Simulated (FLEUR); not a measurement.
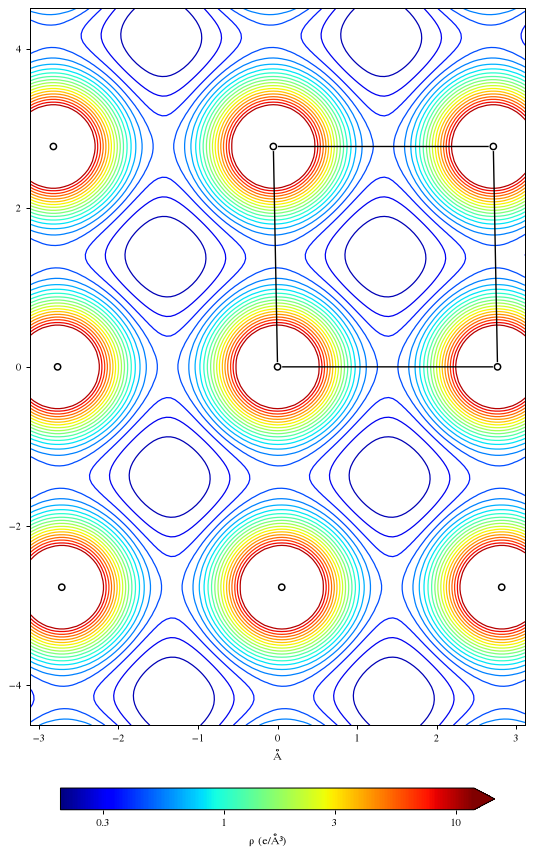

Figure. Re. Total electron density on the (100) plane of the conventional cell. Circles mark the nuclei in the plane (Re).

Space group P-1; changed on purpose from its base cell (cell strained at random at fixed volume).

Computed with FLEUR Kohn-Sham DFT of a periodic cell, RPBE, spin-orbit coupling, all-electron in FLEUR MaX-R8.1 (later development tree).

The calculation's input:

```
<?xml version="1.0" encoding="UTF-8" standalone="no"?>
<fleurInput fleurInputVersion="0.39">
   <comment>
      Re                                                                                                  
   </comment>
   <calculationSetup>
      <cutoffs Kmax="3.8" Gmax="11.8" GmaxXC="11.8" numbands="all"/>
      <scfLoop itmax="60" minDistance="0.00001" maxIterBroyd="15" imix="Anderson" alpha="0.05" precondParam="0.0" spinf="2.0" sdNocoIR="T"/>
      <coreElectrons ctail="T" frcor="F" kcrel="0" coretail_lmax="0"/>
      <xcFunctional name="Rpbe" relativisticCorrections="F"/>
      <magnetism jspins="2"/>
      <soc l_soc="T" theta="0.0" phi="0.0" spav="F"/>
      <expertModes spex="0" secvar="F"/>
      <geometryOptimization l_f="F" forcealpha="1.0" forcemix="BFGS" epsdisp="0.00001" epsforce="0.00001"/>
      <ldaU l_linMix="F" mixParam="0.05" spinf="1.0"/>
   </calculationSetup>
   <cell>
      <bzIntegration valenceElectrons="29.0" mode="hist" fermiSmearingEnergy="0.00183747">
         <kPointListSelection listName="default-1"/>
         <!-- k-points included here -->
         <xi:include xmlns:xi="http://www.w3.org/2001/XInclude" href="kpts.xml"> </xi:include>
      </bzIntegration>
      <!-- symmetry operations included here -->
      <xi:include xmlns:xi="http://www.w3.org/2001/XInclude" href="sym.xml"> </xi:include>
      <bulkLattice scale="1.0">
         <bravaisMatrix>
            <row-1>   -0.0444558070812150     3.7748337585514777     3.7085497250050077</row-1>
            <row-2>    3.6598420341434426    -0.0663671814959520     3.7304610994197449</row-2>
            <row-3>    3.6230245000578609     3.7599257091545080    -0.0295496474103702</row-3>
         </bravaisMatrix>
      </bulkLattice>
   </cell>
   <atomSpecies>
      <species name="Rhenium (R1.000" element="Re" atomicNumber="75">
         <mtSphere radius="2.42" gridPoints="801" logIncrement="0.017"/>
         <atomicCutoffs lmax="10" lnonsphr="8"/>
         <electronConfig flipSpins="F">
            <coreConfig>(1s1/2) (2s1/2) (2p1/2) (2p3/2) (3s1/2) (3p1/2) (3p3/2) (4s1/2) (3d3/2) (3d5/2) (4p1/2) (4p3/2) (4d3/2) (4d5/2)</coreConfig>
            <valenceConfig>(5s1/2) (5p1/2) (5p3/2) (6s1/2) (4f5/2) (4f7/2) (5d3/2) (5d5/2)</valenceConfig>
            <stateOccupation state="(5d3/2)" spinUp="1.0" spinDown="1.0"/>
            <stateOccupation state="(5d5/2)" spinUp="2.0" spinDown="1.0"/>
         </electronConfig>
         <energyParameters s="6" p="6" d="5" f="4"/>
         <lo type="SCLO" l="0" n="5" eDeriv="0"/>
         <lo type="SCLO" l="1" n="5" eDeriv="0"/>
         <lo type="SCLO" l="2" n="5" eDeriv="2"/>
         <lo type="SCLO" l="3" n="4" eDeriv="2"/>
      </species>
   </atomSpecies>
   <atomGroups>
      <atomGroup species="Rhenium (R1.000">
         <relPos label="                   1">.0000000000 .0000000000 .0000000000</relPos>
         <force calculate="T" relaxXYZ="TTT"/>
      </atomGroup>
   </atomGroups>
   <output dos="F" band="F" slice="F">
      <checks vchk="F" cdinf="F"/>
      <bandDOS minEnergy="-.5*Htr" maxEnergy="0.5*Htr" sigma="0.015" storeEVData="T"/>
      <vacuumDOS vacdos="F" integ="F" star="F" nstars="0" locx1="0.0" locy1="0.0" locx2="0.0" locy2="0.0" nstm="0" tworkf="0.0"/>
      <unfoldingBand unfoldBand="F" supercellX="1" supercellY="1" supercellZ="1"/>
      <plotting iplot="0" polar="F">
         <plot TwoD="T" vec1="  1.0  0.0  0.0" vec2="  0.0  1.0  0.0" vec3="  0.0  0.0  1.0" zero="  0.0  0.0  0.0" file="plot"/>
      </plotting>
      <chargeDensitySlicing numkpt="0" minEigenval="0.0" maxEigenval="0.0" nnne="0" pallst="F"/>
      <specialOutput eonly="F"/>
      <moessbauerParams electricFieldGradient="T" isomerShift="T" coreHyperfine="T" valenceHyperfine="T"/>
      <magneticCircularDichroism mcd="F" energyLo="-10.0" energyUp="0.0"/>
   </output>
  <!-- We include the file relax.xml here to enable relaxations (see documentation) -->
  <xi:include xmlns:xi="http://www.w3.org/2001/XInclude" href="relax.xml"> <xi:fallback/> </xi:include>
</fleurInput>
```

Command:

```sh
inpgen -f crystal.txt -profile fastHighL; fleur_MPI
```

Below, planes, directions and counts refer to the conventional cell (a = 2.76 Å, b = 2.77 Å, c = 2.77 Å, α = 91.09°, β = 119.20°, γ = 118.21°).

### Read the bonding off the picture.

- Atoms in the plane: Re.
- Re–Re (2.77 Å): ρ at the midpoint is about 0.42 e/Å³.
- Between the atoms the lowest density in this plane is 0.2 e/Å³.

Time and hardware: the RPBE single point with spin-orbit coupling behind this took 7.9 min (wall time) on one thread of Arm Neoverse V2. The host was shared with other jobs.
